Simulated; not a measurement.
# H_S in MgS (F-43m): charge-transition levels and formation energies, part 2 of 2

Aim: at which Fermi levels does H_S in MgS (F-43m) change its charge? The model is a cell of 54 host atoms with 1 S taken out and 1 H put in.

Place-levels on r2SCAN runs: charge-transition levels and formation energies with image-charge correction and potential alignment at the atomic sites; PAW set soft_1.

So far. Step 3 (place-levels, r2SCAN): Under r2SCAN the gap is 4.14 eV, (+2/+1) 0.00 (with band filling), (+1/0) 3.16, (0/−1) 3.19 eV.

## (4) Effect of the sampling

The relaxations' own energies give the levels at their sampling, for comparison.

Contents of levels.relax_mesh.yaml:

```yaml
host:
  run: host.relax.run
states: [qm1.relax.run, q0_M1.relax.run, qp1.relax.run, qp2_M1.relax.run]
chemical_potentials:
  S:
    energy: -905.804739
    dataset: "<sha256 of the dataset>"
  H:
    energy: -15.945394
    dataset: "<sha256 of the dataset>"
```

Launch:

```sh
dft place-levels levels.relax_mesh.yaml -- --threads 4 --pin off --max-ram 15073MiB
```

Numbers of over 12 decimals in the logs are rounded to 6 here.

What it wrote:

```text
[...]
(+1/0) 3.155 eV above the valence edge, 0.976 eV under the conduction edge; not on the lower envelope
(0/-1) 3.068 eV above the valence edge, 1.063 eV under the conduction edge; not on the lower envelope
[...]
formation energy of charge +2: +1.619 eV with the Fermi level at the valence edge
formation energy of charge +1: +1.619 eV with the Fermi level at the valence edge
formation energy of charge 0: +4.774 eV with the Fermi level at the valence edge
formation energy of charge -1: +7.842 eV with the Fermi level at the valence edge
  edges by r2scan, gap 4.131 eV; the host is sampled to repeats of 12.01 Å
[... the lines on each state left out ...]
```

The job ended after 0.1 s (4 threads of Arm Neoverse V2, shared host).

Levels between neighbouring charges, in eV above the valence top:

|  | gap (eV) | (+2/+1) | (+1/0) | (0/−1) |
| --- | --- | --- | --- | --- |
| one point at (¼, ¼, ¼) | 4.13 | 0.00 | 3.16 | 3.07 |
| a 2×2×2 shifted mesh | 4.14 | 0.00 | 3.16 | 3.19 |

Going from one point at (¼, ¼, ¼) to a 2×2×2 shifted mesh moves the levels that carry no band-filling term by up to 0.12 eV and formation energies against the elements by up to 0.28 eV; band-filling terms, which differ between samplings, are in these energies.

## (5) Placing the levels, PBEsol

PBEsol on the same structure is run to see how far the result rests on the functional, though not on the errors that semilocal functionals share; the sampling changes too, to one point at (¼, ¼, ¼), so differences hold both changes.

Contents of qm1.pbesol/input.yaml:

```yaml
crystal:
  checkpoint: "../qm1.relax.run"
  host: checkpoint
total_charge: -1
basis:
  ecutwfc: 420
  xc_grid: 2
hamiltonian:
  xc: pbesol
  pseudopotentials: { kind: paw, paw: { folder: soft_1 }, xc_functional: pbe }
kpoints:
  mp_grid: { grid: [1, 1, 1], shift: [0.25, 0.25, 0.25] }
scf:
  occupations: { method: fermi_dirac, width: 0.01 }
  max_iter: 60
output:
  forces: true
  eigenvalues: true
  charged_corrections:
    epsilon: 4.14
    static_epsilon: 6.73
    defect_position: [0.416667, 0.416667, 0.416667]
  eigenstates: { localisation: true }
  populations: true
  band_densities: [{ bands: [v1, v1] }, { bands: [c1, c1] }]
  write_density: true
  write_potential: true
  volumetric_format: npy
checkpoint:
  write: "../qm1.pbesol.run"
  compress: false
  write_wavefunctions: false
  write_every: 100000
```

Elapsed: 24 s, on 4 threads; peak memory 1.9 GiB.

Contents of levels.pbesol.yaml:

```yaml
host:
  run: host.pbesol.run
states: [qm1.pbesol.run, q0_M1.pbesol.run, qp1.pbesol.run, qp2_M1.pbesol.run]
geometry_from:
  qm1.pbesol.run: qm1.relax.run
  q0_M1.pbesol.run: q0_M1.relax.run
  qp1.pbesol.run: qp1.relax.run
  qp2_M1.pbesol.run: qp2_M1.relax.run
  host.pbesol.run: host.relax.run
chemical_potentials:
  S:
    energy: -884.879195
    dataset: "<sha256 of the dataset>"
  H:
    energy: -15.609228
    dataset: "<sha256 of the dataset>"
```

Launch:

```sh
dft place-levels levels.pbesol.yaml -- --threads 4 --pin off --max-ram 15073MiB
```

What it wrote:

```text
[...]
formation energy of charge +2: +1.451 eV with the Fermi level at the valence edge
formation energy of charge +1: +1.451 eV with the Fermi level at the valence edge
formation energy of charge 0: +4.289 eV with the Fermi level at the valence edge
formation energy of charge -1: +6.840 eV with the Fermi level at the valence edge
  edges by pbesol, gap 3.276 eV; the host is sampled to repeats of 12.01 Å
[... the lines on each state left out ...]
```

Elapsed: 0.2 s, on 4 threads.

Under PBEsol the gap is 3.28 eV, (+2/+1) 0.00 (with band filling), (+1/0) 2.84, (0/−1) 2.55 eV; the steps are inverted, so the lowest state changes at (+1/−1) 2.69 eV.

## (6) Side by side

Levels between neighbouring charges, in eV above each run's own valence top:

|  | gap (eV) | (+2/+1) | (+1/0) | (0/−1) | CPU time a state at this stage (restarts are quicker than cold starts) |
| --- | --- | --- | --- | --- | --- |
| r2SCAN, 2×2×2 shifted mesh | 4.14 | 0.00 | 3.16 | 3.19 | 15 min |
| PBEsol on r2SCAN structures, (¼, ¼, ¼) | 3.28 | 0.00 | 2.84 | 2.55 | 2.4 min |

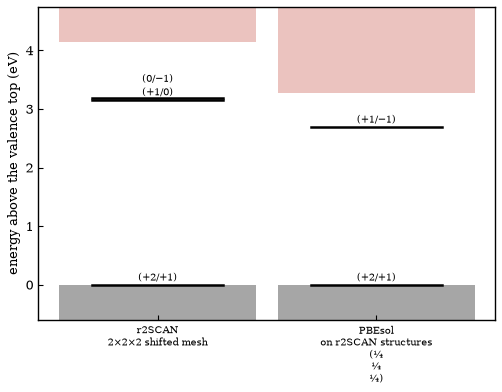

Levels between stable charges at each rung, each against its own band edges (shaded).

## (7) Outcome

- gap of the host: 4.14 eV (r2SCAN)
- level (plus 2/plus 1): 0.00 eV above the valence top (-0.55 eV above the valence top without the band-filling term)
- level (plus 1/0): 3.16 eV above the valence top
- level (0/minus 1): 3.19 eV above the valence top
- lowest of the charges placed, just above the valence top (0.02 eV): +1
- lowest of the charges placed, just below the conduction bottom (0.02 eV): −1
- lowest formation energy at mid-gap of the charges run, elemental references: 3.85 eV

Of the charges placed (−1, 0, +1 and +2), the lowest changes at 3.16 eV (+1/0) and 3.19 eV (0/−1) above the valence top, in a gap of 4.14 eV. Charges below −1 were not placed, so these runs say nothing of levels that involve them. States placed: +2 at 1 μB; +1 at 0 μB; 0 at 1 μB; −1 at 0 μB. Other spin states or structures, where not listed, weren't placed. The program finds carriers beyond a band edge of the host and adds a band-filling term at charge +2 (-0.55 eV); steps to such a charge show no bound level, and a defect level inside a band would be read the same way. At charge −1 and 0 the atom put in ends up to 2.5 Å from its starting place, so the name tells the start alone and the levels can join different sites. H is taken at its element; compounds, which aren't counted here, bound the chemical potentials and would shift these formation energies. Going from one point at (¼, ¼, ¼) to a 2×2×2 shifted mesh moves the levels that carry no band-filling term by up to 0.12 eV and formation energies against the elements by up to 0.28 eV; band-filling terms, which differ between samplings, are in these energies. The program doubts the alignment of potentials for at least one state, a sign that the cell is small. Keep in mind: r2SCAN makes the gap too small and tends to spread out bound carriers.

[Logs are printed without paths, hosts, clocks, repeated set-up lines and the standing remarks that a program may print on its own settings, such as how far it seeks lower states.]

[Hosts, paths, dates, database ids (printed as entryN), source tags and the programs' standing remarks are cut or masked in the printed files.]

[Where a table of states has a column of steps, it counts the stored structures, which are thinned; the runs took as many ionic steps or more.]

[A defect's name tells the site on which it was built; relaxed atoms can leave that site.]

[For some hosts the program warned that the k-mesh of the response run may be too coarse for force constants and the static dielectric constant; such warnings are not shown here.]
